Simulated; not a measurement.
Run report: ZrW3B2, single-point calculation

- system: ZrW3B2 (P-3m1, 6 atoms in the cell)
- method: DFT, PBE, dispersion d4, plane waves, PAW, no spin polarisation

The structure was made by a generator, so it may or may not be a known phase. Figures and captions count atoms from 1; the log counts them from 0 in places.

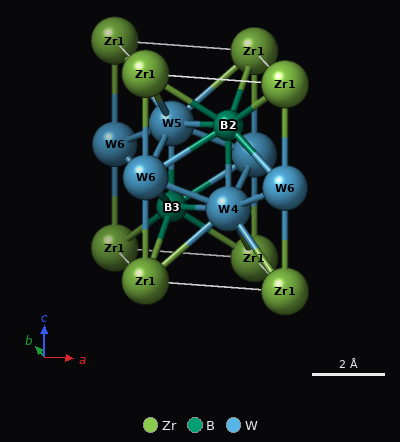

Fig. 1: The structure (ball-and-stick view of the cell of the calculation, seen slightly off an axis; atoms are numbered from 1 in the order of the input).

Input file
```yaml
crystal:
  lattice:
    - [4.1008801862, 0.0, 0.0]
    - [-2.0504400931, 3.5514664192, 0.0]
    - [0.0, 0.0, 5.9540225172]
  atoms:
    - { symbol: Zr, position: [0.0, 0.0, 0.0] }
    - { symbol: B, position: [0.6666666667, 0.3333333333, 0.7316765886] }
    - { symbol: B, position: [0.3333333333, 0.6666666667, 0.2683234114] }
    - { symbol: W, position: [0.6666666667, 0.3333333333, 0.3292527124] }
    - { symbol: W, position: [0.3333333333, 0.6666666667, 0.6707472876] }
    - { symbol: W, position: [0.0, 0.0, 0.5] }
  symmetry: { detect: false }
basis:
  ecutwfc: "350 eV"
kpoints:
  mp_grid: { grid: [12, 12, 6] }
hamiltonian:
  xc: pbe
  dispersion: d4
scf:
  occupations: { method: gaussian, width: 0.1 }
output:
  forces: true
  eigenvalues: true
  stress: true
```

Run as:
```bash
dft run input.yaml --threads 1 --pin off --max-ram 2560MiB --backend cpu --events-out ev --progress --plain --runs-dir out
```

Log
```
Warning: basis.ecutwfc = 350 eV is below the records' recommended 420 eV, and the density's cutoff is lower with it unless basis.ecutrho_ratio is high enough to keep the records' density cutoff: compare with a run at a higher cutoff
Engine: dft, x86_64-unknown-linux-gnu
Pseudopotentials: kind: paw
Pseudopotential: Zr, paw, valence charge 12, recommended cutoff 420 eV (normal), Zr.paw
Pseudopotential: B, paw, valence charge 3, recommended cutoff 420 eV (normal), B.paw
Pseudopotential: W, paw, valence charge 14, recommended cutoff 420 eV (normal), W.paw
Functional definition: PBE
  parameter kappa = 0.804
  parameter beta = 0.06672455060314922
  exchange = pbe_x(kappa = kappa, mu = beta*pi^2/3)
  correlation = pbe_c(beta = beta)
Crystal: 6 atoms, lattice volume = 86.715 Å³
Basis set: ecut = 350 eV, 1255 PW (Γ), exchange–correlation on 54×54×80 points (8 copies of the dense FFT grid, shifted against one another)
Bands: 36, of which v1, the nominal top of the filled ones, is band 30 counted from 1 (29 counted from 0)
Symmetry: 1 space group operations
k-points: 436 of 864 (time reversal used)
Non-local potential: Zr, projectors of the file, l = 0: 3, l = 1: 2, l = 2: 2, l = 3: 2
Non-local potential: B, projectors of the file, l = 0: 2, l = 1: 2, l = 2: 1
Non-local potential: W, projectors of the file, l = 0: 3, l = 1: 2, l = 2: 2, l = 3: 1
PAW form: soft (Blöchl's): semilocal exchange-correlation on the pseudo side does not see the compensation charge
PAW one-centre angular grid: Zr, 590 points (default); XC on 64 Gauss nodes
PAW one-centre angular grid: B, 110 points (default); XC on 64 Gauss nodes
PAW one-centre angular grid: W, 590 points (default); XC on 64 Gauss nodes
Initial density: superposition of atomic densities (neutral atoms: chi_scale 0, normalization atom), corrected by the library's trained network
Initial wavefunctions: pseudopotential atomic-orbital guess
Functional: x = pbe(κ = 0.804, μ = 0.2195149727645171), c = pbe(β = 0.06672455060314922)
SCF iter   1: F=—  HF=-35651.044427 eV  |F-HF|=—  |Δ(HF+E_count)|=         —  Δρ=5.37e-3  dr2=2.07e-2  ethr=1.77e-3  ⟨swp⟩=4.4  Hψ=62100  notcnv=0
preconditioner: auto → Kerker (q_TF=auto, 2.566 Å⁻¹)  [metal: Δε(μ)=0.001 eV  Ē_g=5.332 eV  σ=0.100 eV  W_gap=0.01  n_scr=22 (ndim 8)  ℏωp=21.1 eV  f_vac=0.000  D(μ)=4.31/eV (n_scr^D=34)]
SCF iter   2: F=—  HF=-35651.042311 eV  |F-HF|=—  |Δ(HF+E_count)|=   2.12e-3  Δρ=3.16e-3  dr2=7.12e-3  ethr=3.45e-5  ⟨swp⟩=1.0  Hψ=19190  notcnv=0
SCF iter   3: F=—  HF=-35651.041430 eV  |F-HF|=—  |Δ(HF+E_count)|=   8.80e-4  Δρ=4.08e-4  dr2=1.95e-4  ethr=1.19e-5  ⟨swp⟩=2.0  Hψ=19755  notcnv=0
SCF iter   4: F=—  HF=-35651.041403 eV  |F-HF|=—  |Δ(HF+E_count)|=   2.73e-5  Δρ=9.87e-5  dr2=1.25e-5  ethr=3.25e-7  ⟨swp⟩=2.0  Hψ=20911  notcnv=0
SCF iter   5: F=—  HF=-35651.041384 eV  |F-HF|=—  |Δ(HF+E_count)|=   1.90e-5  Δρ=2.59e-5  dr2=1.20e-6  ethr=2.08e-8  ⟨swp⟩=2.0  Hψ=20111  notcnv=0
SCF iter   6: F=-35651.041384 eV  HF=-35651.041384 eV  |F-HF|=3.46e-8  |Δ(HF+E_count)|=   1.64e-7  Δρ=6.74e-6  dr2=7.01e-8  ethr=1.67e-10  ⟨swp⟩=7.2  Hψ=67595  notcnv=0
SCF 1 converged in 6 iterations: F = -35651.041384 eV  dr2 = 7.01e-8
  greatest PAW one-centre occupation: 1.000 electrons in one spin orbital (limit 2), on the W atom at site 5 (counted from 0), in its partial waves of l = 0
```

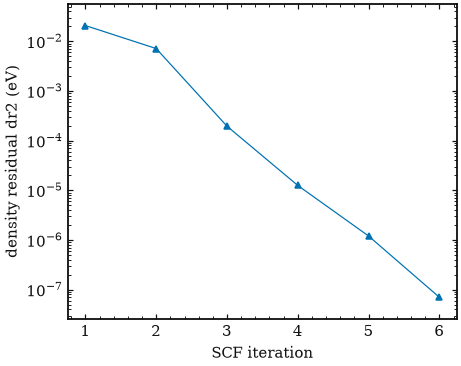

Fig. 2: Convergence of the self-consistent field: density residual dr2 against the SCF iteration. The residual falls at every step.

```
SCF converged after 6 iterations
Free energy (F): -35651.041384 eV
Harris-Foulkes:  -35651.041384 eV  (|F-HF|=3.46e-8)
Internal energy: -35651.019983 eV  (E = F + TS)
E sigma→0 (E₀):  -35651.030683 eV
Entropy (-TS):   -0.021401 eV (-3.567 meV/atom)
Fermi energy:    17.821087 eV
--- Per-component energies (eV) ---
  E_band       = -432.621964
  E_kinetic    = 1778.115153
  E_local      = -3437.900896  (includes V_loc(G=0)·N_el)
  E_nonlocal   = 106.581288
  E_hartree    = 1282.257937
  E_xc         = -1025.631753
  E_vxc        = -982.314703  (∫ρ·V_xc dr)
  E_paw        = -28799.484466  (= ΣΔE_a)
  E_vpaw       = -461.627697  (= ΣTr[D̂ρ^β])
  E_aug_tail   = -0.000524  (compensation charges beyond the density's cutoff)
  E_ewald      = -5552.223640
  E_disp       = -2.733083  (pairwise vdW)
  E_smearing   = -0.021401  (= −TS)
  E_closure    = 0.000000  (closes the sum)
  Σ components = -35651.041384   (vs F -35651.041384, Δ=0.00e0)
--- Forces (eV/Å), atoms counted from 1 ---
  atom   1  Zr     0.00000006    -0.00000036     0.00000004
  atom   2  B      0.00000006     0.00000042     0.01536789
  atom   3  B     -0.00000019     0.00000051    -0.01536801
  atom   4  W      0.00000009     0.00000053    -0.00676491
  atom   5  W     -0.00000034    -0.00000004     0.00676473
  atom   6  W      0.00000035    -0.00000087     0.00000015
  max |Σ_I F_I| component: 1.69e-7 eV/Å
--- Stress (GPa, compression-positive) ---
       -5.036542      -0.000000       0.000001
       -0.000000      -5.036548       0.000001
        0.000001       0.000001      -4.933761
  P = ⅓ Tr σ = -5.0023 GPa (-50.023 kbar)
--- Band table (eV; the first three rows and the last of 436) ---
  k-point 0: bands = ["-56.3907", "-56.0684", "-56.0268", "-31.0206", "-21.1399", "-21.1399", "-20.6876", "-20.5291", "-20.4580", "-20.4580", "-20.3527", "-19.9357", "-19.9357", "-9.0835", "-9.0280", "-9.0280", "7.0610", "9.9451", "12.0106", "12.0106", "13.1454", "14.0618", "14.0618", "14.1619", "14.1619", "14.4511", "16.3242", "16.6232", "16.6232", "18.6548", "18.6548", "19.1570", "19.9233", "19.9233", "20.8311", "21.1650"]
  k-point 1: bands = ["-56.3907", "-56.0684", "-56.0268", "-31.0208", "-21.1399", "-21.1399", "-20.6868", "-20.5292", "-20.4580", "-20.4580", "-20.3521", "-19.9357", "-19.9357", "-9.0901", "-9.0282", "-9.0282", "7.1616", "9.7982", "12.0620", "12.0620", "13.1119", "13.8733", "13.8733", "14.2872", "14.2872", "14.4711", "16.5751", "16.6482", "16.6482", "18.5155", "18.5155", "18.9997", "20.1659", "20.1659", "20.5679", "21.0359"]
  k-point 2: bands = ["-56.3907", "-56.0684", "-56.0267", "-31.0211", "-21.1399", "-21.1398", "-20.6851", "-20.5294", "-20.4580", "-20.4580", "-20.3507", "-19.9358", "-19.9358", "-9.1032", "-9.0285", "-9.0285", "7.4026", "9.4611", "12.1775", "12.1775", "13.0553", "13.6532", "13.6532", "14.3738", "14.3738", "14.5705", "16.6238", "16.6238", "17.1493", "18.5820", "18.5820", "18.8995", "19.3932", "20.0151", "20.0151", "21.0146"]
  k-point 435: bands = ["-56.3404", "-56.0802", "-56.0665", "-31.0176", "-21.3012", "-21.2287", "-20.8806", "-20.5194", "-20.3595", "-20.3554", "-20.1801", "-19.9468", "-19.8736", "-9.0966", "-9.0934", "-9.0439", "9.6879", "9.7366", "11.3551", "12.4424", "13.6537", "13.7951", "14.2375", "14.8587", "15.0256", "15.1306", "15.6817", "15.7018", "16.3631", "17.5238", "17.9103", "19.0654", "19.1036", "19.6185", "19.9387", "20.1573"]
```

Results in brief

| quantity | value |
| --- | --- |
| outcome | converged |
| space group (tolerance 0.01 Å) | P-3m1 (164) |
| electrons treated | 60 |
| free energy | −35651.0414 eV |
| Fermi energy | 17.821 eV |
| gap on the k-point mesh | none (metallic) |
| pressure | −5.00 GPa |
| largest force (length of the vector) | 0.015 eV/Å |
| hardware | 1 thread of Intel Xeon @ 2.70GHz, 189 GiB of memory available, shared host |
| wall time | 88 s |
| peak memory | 0.96 GiB |

Notes

Settings chosen away from the usual ones: hamiltonian.dispersion set to d4; crystal.symmetry set to {"detect": false}; basis.ecutwfc set to 350 eV (from 420). These settings are looser than, or depart from, a standard set-up, so the numbers are not reference values for this system. The program warns: the cutoff is below the recommended one. Spin–orbit coupling is left out, which matters for W.
